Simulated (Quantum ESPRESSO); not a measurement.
# Neighbours in FeNi₃, shell by shell

Awaruite (FeNi₃) (space group Pm3̄m, No. 221), a = 3.549 Å. The picture shows the structure after relaxing cell and atoms with PBE in Quantum ESPRESSO.

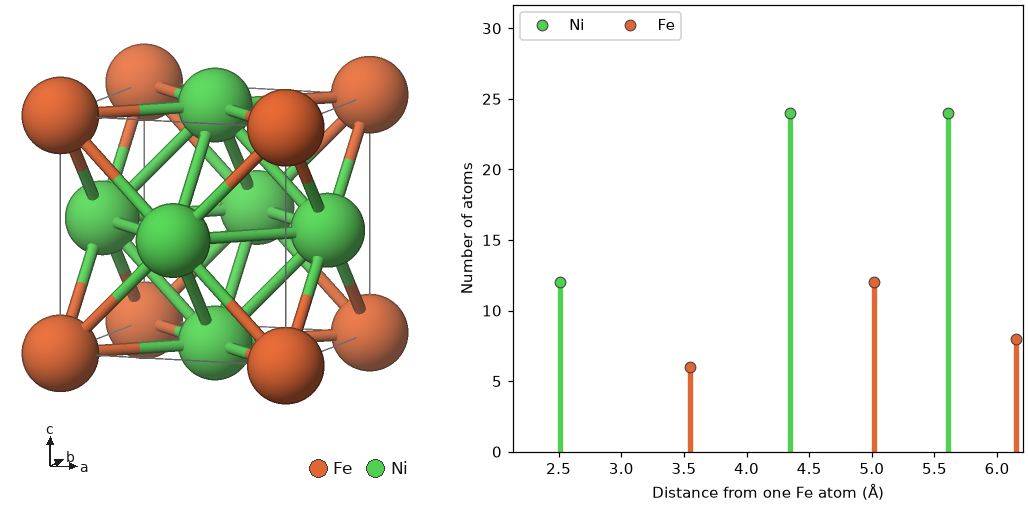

Counting outward from one Fe, the atoms come in shells: 12 Ni at 2.51 Å, 6 Fe at 3.55 Å, 24 Ni at 4.35 Å and 12 Fe at 5.02 Å. A pair distribution function has its peaks at these distances, each broadened by the atoms' motion. The nearest other Fe atoms lie 3.55 Å away, 1.41 times as far as the first shell.

| distance (Å) | element | atoms |
| --- | --- | --- |
| 2.510 | Ni | 12 |
| 3.549 | Fe | 6 |
| 4.347 | Ni | 24 |
| 5.019 | Fe | 12 |
| 5.612 | Ni | 24 |
| 6.147 | Fe | 8 |

Run time: 2.9 min on 4 MPI ranks of Intel Xeon 6975P-C (Granite Rapids), shared host (Quantum ESPRESSO's pw.x, cell relaxation, PBE, spin-polarised, FeNi3, 4 atoms, k-mesh 8×8×8, cutoff 1333.4 eV).

[This study's Quantum ESPRESSO runs used version 7.5.]
